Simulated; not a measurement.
**BN (Fmm2): converging a phonon calculation**

Aim: how dense must the meshes and how high the cutoff be for the phonons of BN (Fmm2)?

Program: an electronic-structure code. Level of theory: DFT LDA, scalar-relativistic, plane waves, PAW; PAW set soft_1. Results are calculated unless marked as measured.

## Step 1: The starting structure

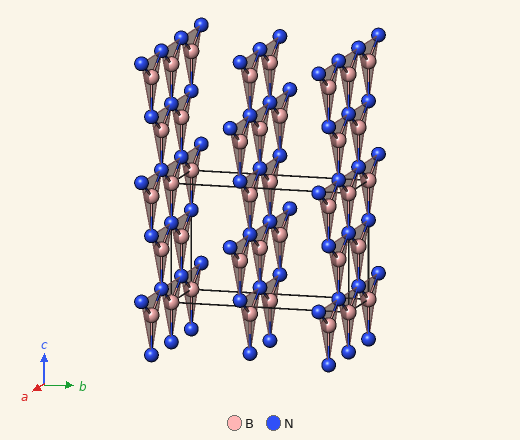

Start, viewed slightly off an axis; boron pink, nitrogen blue. 2×1×2 cells are drawn. This picture shows the conventional cell, with its axes. Some periodic images of atoms are drawn too.

Structure file:

```
B N
1.0
     0.00000    3.27877    2.15279
     1.24482    0.00000    2.15279
     1.24482    3.27877    0.00000
B N
1 1
Direct
  0.00013 0.00013 0.99987
  0.66657 0.66657 0.33343
```

## Step 2: Tight relaxation

Phonons need a cell at rest on their own settings, so the relaxation is repeated with tight tolerances on forces and stress, using the mesh and the filling of the phonon run that follows.

input.yaml

```yaml
crystal:
  lattice:
    - [0.0, 3.278774652, 2.1527870066]
    - [1.2448248327, 0.0, 2.1527870066]
    - [1.2448248327, 3.278774652, 0.0]
  atoms:
    - { symbol: B, position: [0.0001279222, 0.0001279222, 0.9998720778] }
    - { symbol: "N", position: [0.6665720678, 0.6665720678, 0.3334279322] }
kpoints:
  mp_grid: { grid: [12, 12, 12] }
hamiltonian:
  xc: lda
  pseudopotentials: { kind: paw, paw: { folder: soft_1 }, xc_functional: pbe }
scf:
  occupations: { method: fixed }
output:
  forces: true
  stress: true
  eigenvalues: true
relax:
  adjacent_minimum: "off"
  f_tol: 0.001
  max_steps: 60
  cell: { stress_tol: 0.01 }
```

Command:

```sh
> dft run input.yaml --threads 4 --pin off --max-ram 10240MiB --backend cpu --events-out ev --progress --plain --runs-dir out
```

Numbers of over 12 decimals in the logs are rounded to 6 here.

Log:

```text
Engine: dft, aarch64-unknown-linux-gnu
Pseudopotentials: kind: paw
Pseudopotential: B, paw, valence charge 3, recommended cutoff 420 eV (normal), soft_1/B.paw
Pseudopotential: N, paw, valence charge 5, recommended cutoff 420 eV (normal), soft_1/N.paw
Functional definition: SPW92
  exchange = slater_x
  correlation = pw_c
Crystal: 2 atoms, lattice volume = 17.573 Å³
[...]
--- Relaxed structure (2 steps of the walk, 2 accepted, 1 SCFs on fresh bases) ---
  F+E_penalty+E_count = -526.34838353 eV   max|allowed force component| = 5.699e-4 eV/Å   (the final SCF, on the basis selected at the relaxed cell)
  cell:  # Å, volume = 17.5696 Å³
    - [0.0, 3.278096, 2.152794]
    - [1.244819971625, 0.0, 2.152794]
    - [1.244819971625, 3.278096, 0.0]
  atoms:
    - { symbol: B, position: [0.000126622, 0.000126622, 0.999873] }
    - { symbol: N, position: [0.666573, 0.666573, 0.333427] }
[key lines of the parts left out:]
SCF converged after 4 iterations
Free energy (F): -526.348384 eV
Fermi energy:    4.853987 eV
P = ⅓ Tr σ = -0.0024 GPa (-0.024 kbar)
```

Elapsed: 4.9 s, on 4 threads of Arm Neoverse V1, shared host; peak memory 0.34 GiB.

Little changed from the start: no atom moved by 0.005 Å and no cell edge by 0.1 %.

Numbers from this step:

```
pressure           : -0.002401 GPa
gap on the k-mesh  : 3.397 eV
volume per atom    : 8.785 Å³
direct gap on mesh : 4.442 eV
```

The largest force component left is 0.57 meV/Å and the pressure is -0.002 GPa, within the tolerances set. The cell now holds 8.78 Å³/atom.

## Step 3: Response at finite wavevector

Stability and thermal properties need the whole zone. Linear response on a 4×4×4 q mesh gives force constants as far as a supercell of that size would, and the tensors from the zone-centre run are typed in so that the long-range dipole term is interpolated apart.

input.yaml

```yaml
crystal:
  lattice:
    - [0.0, 3.2780964121, 2.1527942673]
    - [1.2448199716, 0.0, 2.1527942673]
    - [1.2448199716, 3.2780964121, 0.0]
  atoms:
    - { symbol: B, position: [0.0001266222, 0.0001266222, 0.9998733778] }
    - { symbol: "N", position: [0.6665733678, 0.6665733678, 0.3334266322] }
kpoints:
  mp_grid: { grid: [12, 12, 12] }
hamiltonian:
  xc: lda
  pseudopotentials: { kind: paw, paw: { folder: soft_1 }, xc_functional: pbe }
scf:
  occupations: { method: fixed }
output:
  eigenvalues: true
phonons:
  method: dfpt
  qmesh: [4, 4, 4]
  temperatures: { t_max: 1000, t_step: 50 }
  qpath:
    path:
      - [[0.0, 0.0, 0.0], [0.5, 0.0, 0.5], [1.0, 0.5, 0.5], [0.5, 0.5, 0.0], [0.0, 0.0, 0.0], [0.0, 0.36963916, 0.36963916]]
      - [[1.0, 0.63036084, 0.63036084], [1.0, 0.5, 0.5]]
      - [[0.5, 0.0, 0.5], [0.5, 0.29753843, 0.79753843]]
      - [[0.5, 0.70246157, 0.20246157], [0.5, 0.5, 0.0]]
    npoints: 10
  non_analytic_term:
    high_frequency_dielectric_tensor: [[4.8823, 0.0, 0.0], [0.0, 2.7329, 0.0], [0.0, 0.0, 4.9133]]
    born_effective_charges:
      - { species: B, tensor: [[2.6968, 0.0, 0.0], [0.0, 0.7207, 0.0], [0.0, 0.0, 2.691]] }
      - { species: "N", tensor: [[-2.6968, 0.0, 0.0], [0.0, -0.7207, 0.0], [0.0, 0.0, -2.691]] }
    source: "zone-centre run at this cell"
```

Log:

```text
Warning: phonons: the dynamical matrix that this run interpolates holds no multipole term above the dipole-dipole one, and a site of this crystal is no centre of inversion, so its interpolated transverse optical and acoustic branches and sound speeds can stay off near Gamma, and the density of states and the thermodynamics with them. What a run solves at a wave vector of phonons.qpoints, Gamma apart, where the deck admits one, is free of this, and under fd what a larger phonons.supercell samples
[...]
Crystal: 2 atoms, lattice volume = 17.570 Å³
Basis set: ecut = 420 eV, 333 PW (Γ), exchange–correlation on 60×60×60 points (8 copies of the dense FFT grid, shifted against one another)
Bands: 8, of which v1, the nominal top of the filled ones, is band 4 counted from 1 (3 counted from 0)
Symmetry: 4 space group operations
k-points: 280 of 1728 (time reversal used)
[...]
SCF iter   1: F=—  HF=-527.804496 eV  |F-HF|=—  |Δ(HF+E_count)|=         —  Δρ=1.49e-1  dr2=3.79e0  ethr=3.10e-3  ⟨swp⟩=4.0  Hψ=13483  notcnv=0  defer=291
[...]
SCF iter   8: F=-526.348384 eV  HF=-526.348384 eV  |F-HF|=2.50e-12  |Δ(HF+E_count)|=  4.76e-10  Δρ=3.38e-7  dr2=8.43e-12  ethr=1.00e-12  ⟨swp⟩=6.0  Hψ=14465  notcnv=0
SCF 1 converged in 8 iterations: F = -526.348384 eV  dr2 = 8.43e-12
[...]
NSCF: frozen V_eff on 280 k-points
[...]
DFPT response loops at q = (0, 0, 0) (fractional): preconditioner auto → none (the input reference at scf.mixing.eps_inf says where Resta's filter doesn't serve); β = 0.50; Broyden in place of MSR1
[...]
WARN: phonons: 32 modes above zero would be rigid motions if what is in doubt were free, and are counted in the zero-point energy, free energy, entropy and heat capacity. With what each adds to F at 1000 K, by the weight of its row in the mesh: 6.80 cm⁻¹ (-0.000 eV; rigid weight 1.000, of which rotation 0.000), 11.06 cm⁻¹ (-0.000 eV; rigid weight 1.000, of which rotation 0.000), 13.52 cm⁻¹ (-0.000 eV; rigid weight 1.000, of which rotation 0.000), 20.10 cm⁻¹ (-0.000 eV; rigid weight 1.000, of which rotation 0.000), 21.77 cm⁻¹ (-0.000 eV; rigid weight 1.000, of which rotation 0.000), 26.45 cm⁻¹ (-0.000 eV; [rest of the remark cut]
SCF converged after 8 iterations
Free energy (F): -526.348384 eV
[...]
Internal energy: -526.348384 eV  (E = F + TS)
E sigma→0 (E₀):  -526.348384 eV
Fermi energy:    4.853985 eV
[...]
--- Band table (eV; the first three rows and the last of 280) ---
[...]
--- Phonons (Γ-DFPT): 6 representative perturbations + reference (Σ response iterations 18) ---
  ASR residual: 9.430e-5 → 0.000e0 eV/Å²; symmetrization residual: 2.439e-7 eV/Å²
  ASR residual per site (eV/Å²): 8.25e-5 9.43e-5
  Γ frequencies (cm⁻¹): 0.00 0.00 0.00 763.56 1387.84 1388.53
--- Phonons (arbitrary-q DFPT): 18 irreducible q on the 4×4×4 mesh ---
  q = [0.0000, 0.0000, 0.0000] (star 1, of the zone-centre solve; hermiticity 1.13e-8, symmetrization 3.50e-15): -0.00 -0.00 0.00 763.56 1387.84 1388.53
  q = [0.0000, 0.0000, 0.2500] (star 8, 6 solved perturbations on 1728 of 1728 k-point pairs: no pair is spared here; hermiticity 6.77e-9, symmetrization 0.00e0): 135.96 405.94 713.17 725.12 1332.81 1528.02
[...]
sum rule: each row above includes the acoustic sum rule's correction from the zone centre's row sums; it moved no ω² by more than (1.44 cm⁻¹)²
  mesh force constants: q→R imaginary residual 0.00e0; ASR residual 9.430e-5 → 0.000e0 eV/Å²; symmetrization residual 4.974e-14 eV/Å²
  interpolated dispersion: 85 rows × 6 modes
  density of states and harmonic sums: on the 32×32×32 q-mesh, interpolated from the force constants of a 4×4×4 supercell (with the dipole–dipole term of supplied tensors)
  largest difference from the sums on the solved wave vectors: F 1.01e-2 eV, S 1.81e-5 and C_V 7.65e-6 eV/K
  zero-point energy: 0.311891 eV/cell   skipped modes (ω ≤ 0): 35, of them read as no rigid motion or as one in doubt: 32 (3.387e-3 modes/cell left out, lowest -40.20 cm⁻¹)   rigid motions above zero, counted: 32   left out of the sums: 5.80e-4 of the cell's modes: C_V's classical limit lies that fraction below 3 k_B per atom; for a crystal, a wire or a layer, F and S can be off by more, and a phonons.interpolated_qmesh denser along its periods is the remedy for the sampling
```

The job ended after 4.4 min (4 threads; peak memory 0.84 GiB).

The column dr2 measures how far the density is from self-consistency, as an energy; F and HF (Harris–Foulkes) agree once it is small.

This step gave:

```
sum-rule residual before enforcement                    : 9.43e-5 eV/Å²
lowest frequency on the path                            : -40.20 cm⁻¹
point group                                             : mm2
highest frequency on the path or at a solved wavevector : 1616 cm⁻¹
highest optical mode at the zone centre (no LO-TO term) : 1389 cm⁻¹
lowest optical zone-centre mode                         : 763.6 cm⁻¹
lowest mode on the q mesh (acoustic modes at Γ apart)   : -40.2 cm⁻¹
```

Frequencies (cm⁻¹) solved at each irreducible wavevector; negative means imaginary. Frequencies by wavevector, by row:

```csv
q in reciprocal lattice units,star,mode 1,mode 2,mode 3,mode 4,mode 5,mode 6
0 0 0,1,0,0,0,763.6,1388,1388
0 0 0.25,8,136,405.9,713.2,725.1,1333,1528
0 0 -0.5,4,320.9,549,619.8,1167,1286,1317
0 0.25 0.25,2,289.1,621.8,743.1,988.2,1296,1345
0 0.25 -0.5,8,288.8,640,744.3,989.9,1298,1330
0 0.25 -0.25,4,139.7,408.2,713.4,738.6,1335,1505
0 -0.5 -0.5,1,340.1,551.1,635.2,1166,1290,1300
0.25 0 0.25,2,-27.9,48.4,77.8,815.4,1387,1390
0.25 0 -0.5,8,148.8,405.6,715.9,750.6,1332,1488
0.25 0 -0.25,4,320,549,619.7,1167,1287,1317
0.25 0.25 0,2,106.5,406.4,711.4,719.8,1334,1538
0.25 0.25 -0.5,4,280.2,631.4,744.4,990.2,1296,1337
0.25 0.25 -0.25,8,271.1,619.2,744.2,991.2,1297,1343
0.25 -0.5 -0.25,2,319.6,550,617.3,1168,1290,1314
0.25 -0.25 -0.5,2,164.6,410,712.1,755.9,1336,1480
-0.5 0 -0.5,1,-40.2,67.6,108.7,812.1,1386,1392
-0.5 0.25 -0.25,2,269.9,640.4,745.7,992,1295,1329
-0.5 -0.5 0,1,294.7,548.9,598.8,1169,1289,1330
```

Interpolated from a 4×4×4 q mesh, with the LO-TO term (at Γ the limit along the path; where Γ stands inside the path, tables give the limit on arrival). Phonon branches along the path, in cm⁻¹:

```csv
point,branch 1,branch 2,branch 3,branch 4,branch 5,branch 6
Γ,0,0,0,819,1388,1388
Y,-40,68,109,812,1386,1392
T,340,551,635,1166,1290,1300
Z,295,549,599,1169,1289,1330
Γ,0,0,0,764,1388,1613
Σ0,335,598,827,1082,1216,1297
jump to U0,335,598,827,1082,1216,1297
T,340,551,635,1166,1290,1300
jump to Y,-40,68,109,812,1386,1392
C0,307,594,840,1063,1234,1294
jump to A0,307,594,840,1063,1234,1294
Z,295,549,599,1169,1289,1330
```

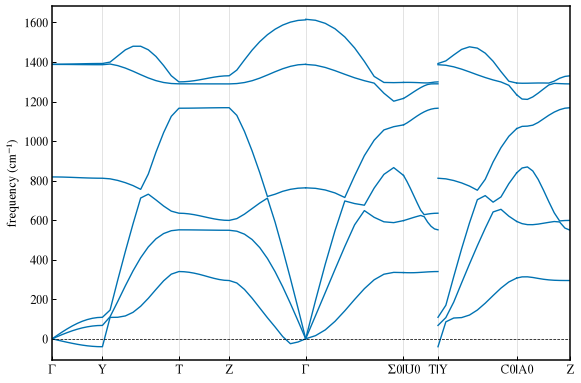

Phonon branches along the path.

Symmetry leaves 18 wavevectors to solve. The lowest mode among them, the acoustic zeros apart, lies at q = (-0.5, 0, -0.5) and is imaginary, 40.2i cm⁻¹, so the energy falls along it.

## Step 4: Another q mesh, q mesh 2×2×2

The q mesh is changed to 2×2×2, to see how far the force constants must reach.

input.yaml, as its differences from that of step 3:

```diff
@@ -19,3 +19,3 @@
   method: dfpt
-  qmesh: [4, 4, 4]
+  qmesh: [2, 2, 2]
   temperatures: { t_max: 1000, t_step: 50 }
```

Log:

```text
[...]
Crystal: 2 atoms, lattice volume = 17.570 Å³
Basis set: ecut = 420 eV, 333 PW (Γ), exchange–correlation on 60×60×60 points (8 copies of the dense FFT grid, shifted against one another)
Bands: 8, of which v1, the nominal top of the filled ones, is band 4 counted from 1 (3 counted from 0)
Symmetry: 4 space group operations
k-points: 280 of 1728 (time reversal used)
[...]
SCF iter   1: F=—  HF=-527.804496 eV  |F-HF|=—  |Δ(HF+E_count)|=         —  Δρ=1.49e-1  dr2=3.79e0  ethr=3.10e-3  ⟨swp⟩=4.0  Hψ=13483  notcnv=0  defer=291
[...]
SCF iter   8: F=-526.348384 eV  HF=-526.348384 eV  |F-HF|=2.50e-12  |Δ(HF+E_count)|=  4.76e-10  Δρ=3.38e-7  dr2=8.43e-12  ethr=1.00e-12  ⟨swp⟩=6.0  Hψ=14465  notcnv=0
SCF 1 converged in 8 iterations: F = -526.348384 eV  dr2 = 8.43e-12
[...]
SCF converged after 8 iterations
Free energy (F): -526.348384 eV
[...]
Internal energy: -526.348384 eV  (E = F + TS)
E sigma→0 (E₀):  -526.348384 eV
Fermi energy:    4.853985 eV
[...]
--- Band table (eV; the first three rows and the last of 280) ---
[...]
ASR residual: 9.430e-5 → 0.000e0 eV/Å²; symmetrization residual: 2.439e-7 eV/Å²
  ASR residual per site (eV/Å²): 8.25e-5 9.43e-5
  Γ frequencies (cm⁻¹): 0.00 0.00 0.00 763.56 1387.84 1388.53
--- Phonons (arbitrary-q DFPT): 5 irreducible q on the 2×2×2 mesh ---
[...]
interpolated dispersion: 85 rows × 6 modes
[...]
```

Elapsed: 39 s, on 4 threads; peak memory 0.58 GiB.

Numbers from this step:

```yaml
highest_frequency_at_a_solved_wavevector_no_lo_to_term_at_gamma: 1392 cm⁻¹
```

Frequencies (cm⁻¹) solved at each irreducible wavevector; negative means imaginary. Frequencies by wavevector, by row:

```csv
q in reciprocal lattice units,star,mode 1,mode 2,mode 3,mode 4,mode 5,mode 6
0 0 0,1,0,0,0,763.6,1388,1388
0 0 -0.5,4,320.9,549,619.8,1167,1286,1317
0 -0.5 -0.5,1,340.1,551.1,635.2,1166,1290,1300
-0.5 0 -0.5,1,-40.2,67.6,108.7,812.1,1386,1392
-0.5 -0.5 0,1,294.7,548.9,598.8,1169,1289,1330
```

## Step 5: Another q mesh, q mesh 3×3×3

The q mesh is changed to 3×3×3, to see how far the force constants must reach.

input.yaml, as its differences from that of step 4:

```diff
@@ -19,3 +19,3 @@
   method: dfpt
-  qmesh: [2, 2, 2]
+  qmesh: [3, 3, 3]
   temperatures: { t_max: 1000, t_step: 50 }
```

Log:

```text
[...]
Crystal: 2 atoms, lattice volume = 17.570 Å³
Basis set: ecut = 420 eV, 333 PW (Γ), exchange–correlation on 60×60×60 points (8 copies of the dense FFT grid, shifted against one another)
Bands: 8, of which v1, the nominal top of the filled ones, is band 4 counted from 1 (3 counted from 0)
Symmetry: 4 space group operations
k-points: 280 of 1728 (time reversal used)
[...]
E sigma→0 (E₀):  -526.348384 eV
Fermi energy:    4.853985 eV
[...]
--- Band table (eV; the first three rows and the last of 280) ---
[...]
ASR residual: 9.430e-5 → 0.000e0 eV/Å²; symmetrization residual: 2.439e-7 eV/Å²
  ASR residual per site (eV/Å²): 8.25e-5 9.43e-5
  Γ frequencies (cm⁻¹): 0.00 0.00 0.00 763.56 1387.84 1388.53
--- Phonons (arbitrary-q DFPT): 8 irreducible q on the 3×3×3 mesh ---
[...]
interpolated dispersion: 85 rows × 6 modes
[...]
[key lines of the parts left out:]
SCF converged after 8 iterations
Free energy (F): -526.348384 eV
```

Run time: 1.9 min. Hardware: 4 threads; peak memory 0.84 GiB; 7.4 min of CPU time.

Numbers from this step:

```yaml
lowest_frequency_on_the_path: -39.82 cm⁻¹
lowest_mode_on_the_q_mesh_acoustic_modes_at_gamma_apart: -34.48 cm⁻¹
```

## Step 6: Another k mesh, k-mesh 4×4×4, q mesh 2×2×2

The k mesh is changed to 4×4×4 on a small fixed q mesh, to find the coarsest that serves.

input.yaml, the sections that differ from step 5:

```yaml
kpoints:
  mp_grid: { grid: [4, 4, 4] }
phonons:
  method: dfpt
  dielectric: true
  rigid_motions: translations
  qmesh: [2, 2, 2]
  temperatures: { t_max: 1000, t_step: 50 }
  qpath:
    path:
      - [[0.0, 0.0, 0.0], [0.5, 0.0, 0.5], [1.0, 0.5, 0.5], [0.5, 0.5, 0.0], [0.0, 0.0, 0.0], [0.0, 0.36963916, 0.36963916]]
      - [[1.0, 0.63036084, 0.63036084], [1.0, 0.5, 0.5]]
      - [[0.5, 0.0, 0.5], [0.5, 0.29753843, 0.79753843]]
      - [[0.5, 0.70246157, 0.20246157], [0.5, 0.5, 0.0]]
    npoints: 10
# crystal, hamiltonian, scf, output: as in step 5
```

Log:

```text
[...]
Crystal: 2 atoms, lattice volume = 17.570 Å³
Basis set: ecut = 420 eV, 333 PW (Γ), exchange–correlation on 60×60×60 points (8 copies of the dense FFT grid, shifted against one another)
Bands: 8, of which v1, the nominal top of the filled ones, is band 4 counted from 1 (3 counted from 0)
Symmetry: 4 space group operations
k-points: 36 of 64 (irreducible under 1 space group operation, time reversal used)
[...]
SCF iter   1: F=—  HF=-527.792908 eV  |F-HF|=—  |Δ(HF+E_count)|=         —  Δρ=1.49e-1  dr2=3.80e0  ethr=3.10e-3  ⟨swp⟩=4.0  Hψ=1729  notcnv=0  defer=43
[...]
SCF iter   9: F=-526.333453 eV  HF=-526.333453 eV  |F-HF|=0.00e0  |Δ(HF+E_count)|=    0.00e0  Δρ=4.73e-8  dr2=1.95e-13  ethr=1.00e-12  ⟨swp⟩=3.9  Hψ=1071  notcnv=0
SCF 1 converged in 9 iterations: F = -526.333453 eV  dr2 = 1.95e-13
[...]
DFPT response loops at Γ: preconditioner auto → none (the input reference at scf.mixing.eps_inf says where Resta's filter doesn't serve); β = 0.50; Broyden in place of MSR1
── the response to a field inside a basis, on 6×6×6 k-points: an SCF that follows is theirs, and a resumed run solves both again ──
Bands: 5, of which v1, the nominal top of the filled ones, is band 4 counted from 1 (3 counted from 0)
k-points: 108 of 216 (irreducible under 1 space group operation, time reversal used)
[...]
Eigensolver: Dense (108 Hₖ)
SCF iter   1: F=—  HF=-526.351431 eV  |F-HF|=—  |Δ(HF+E_count)|=         —  Δρ=1.30e-3  dr2=9.04e-5  ethr=1.00e-1
[...]
SCF iter   4: F=-526.351404 eV  HF=-526.351404 eV  |F-HF|=9.36e-9  |Δ(HF+E_count)|=   1.03e-6  Δρ=2.62e-5  dr2=3.12e-8  ethr=4.58e-8
SCF 1 converged in 4 iterations: F = -526.351404 eV  dr2 = 3.12e-8
[...]
WARN: field response: ε∞ stands inside a basis, on 6×6×6 points; the force constants stand on the 4×4×4 k-mesh, whose period is 9.77 times the interband length at k = (0.0000, -0.5000, -0.5000), direct gap 5.159 eV, under 14: take them and everything formed from them as unconverged, and compare with a denser kpoints.mp_grid
[...]
SCF converged after 9 iterations
Free energy (F): -526.333453 eV
[...]
Internal energy: -526.333453 eV  (E = F + TS)
E sigma→0 (E₀):  -526.333453 eV
Fermi energy:    4.485250 eV
[...]
--- Band table (eV; the first three rows and the last of 36) ---
[...]
--- Phonons (Γ-DFPT): 6 representative perturbations + reference, on 36 of 64 k-points (Σ response iterations 18) ---
  k mesh reduced under 1 symmetry operation, with k and −k counted as one. Each operation leaves every solved perturbation unchanged. A smaller set is not considered because the run solves the response to a homogeneous field
  ASR residual: 1.999e-5 → 0.000e0 eV/Å²; symmetrization residual: 5.611e-7 eV/Å²
  ASR residual per site (eV/Å²): 2.00e-5 1.17e-5
  Γ frequencies (cm⁻¹): 0.00 0.00 0.00 770.96 1400.20 1400.52
  ε∞ (high-frequency dielectric tensor):
        4.887522    -0.000000    -0.000000
       -0.000000     2.733716     0.000000
       -0.000000     0.000000     4.917666
  ε⁰ (static dielectric tensor: ions relaxed, cell fixed):
        6.592344    -0.000000    -0.000000
       -0.000000     3.134708     0.000000
       -0.000000     0.000000     6.605190
  ε⁰ − ε∞ (ionic part):
        1.704822    -0.000000     0.000000
       -0.000000     0.400993     0.000000
        0.000000     0.000000     1.687524
  softest optical mode at Γ: 770.96 cm⁻¹; the repairs (sum rule, projections) moved no ω² at Γ by more than (0.77 cm⁻¹)²
  Born effective charges Z* (e; rows j = field, columns β = displacement):
    site 0:
         2.69904   -0.00000   -0.00000
        -0.00000    0.72057    0.00000
         0.00000    0.00000    2.68470
    site 1:
        -2.69904    0.00000    0.00000
         0.00000   -0.72057   -0.00000
        -0.00000   -0.00000   -2.68470
  Z* charge neutrality: 6.762e-3 e pre-enforcement
  solved inside a basis spanned on kpoints, on 6×6×6 k-points, its susceptibility summed on 10×10×10: ε∞ is read to err by 2.7e-2, Z* by 3.1e-2 e (field_mesh: kpoints solves on kpoints); Z* is corrected for what the basis lacks
  optical modes at Γ without the LO–TO term, one row a degenerate level:
      ω (cm⁻¹)  modes    IR ((D/Å)²/amu)
        770.96      1             1.9633
       1400.20      1            27.2541
       1400.52      1            27.5461
  optical modes at Γ + LO–TO along q̂ = [1.0000, 0.0000, 0.0000]:
      ω (cm⁻¹)  modes    IR ((D/Å)²/amu)
        770.96      1             1.9633
       1400.20      1            27.2541
       1626.54      1            27.5461
  optical modes at Γ + LO–TO along q̂ = [0.0000, 1.0000, 0.0000]:
      ω (cm⁻¹)  modes    IR ((D/Å)²/amu)
        825.56      1             1.9633
       1400.20      1            27.2541
       1400.52      1            27.5461
  optical modes at Γ + LO–TO along q̂ = [0.0000, 0.0000, 1.0000]:
      ω (cm⁻¹)  modes    IR ((D/Å)²/amu)
        770.96      1             1.9633
       1400.52      1            27.5461
       1622.76      1            27.2541
--- Phonons (arbitrary-q DFPT): 5 irreducible q on the 2×2×2 mesh ---
[...]
interpolated dispersion: 85 rows × 6 modes
[...]
```

The job ended after 9.2 s (4 threads; peak memory 0.36 GiB; 31 s of CPU time).

The run finished; it serves as a test, and its numbers are not taken as the result.

[end of part 1 of 3]

[Logs are printed without paths, hosts, clocks, repeated set-up lines and the standing remarks that a program may print on its own settings, such as how far it seeks lower states.]

[Hosts, paths, dates, database ids (printed as entryN), source tags and the programs' standing remarks are cut or masked in the printed files.]
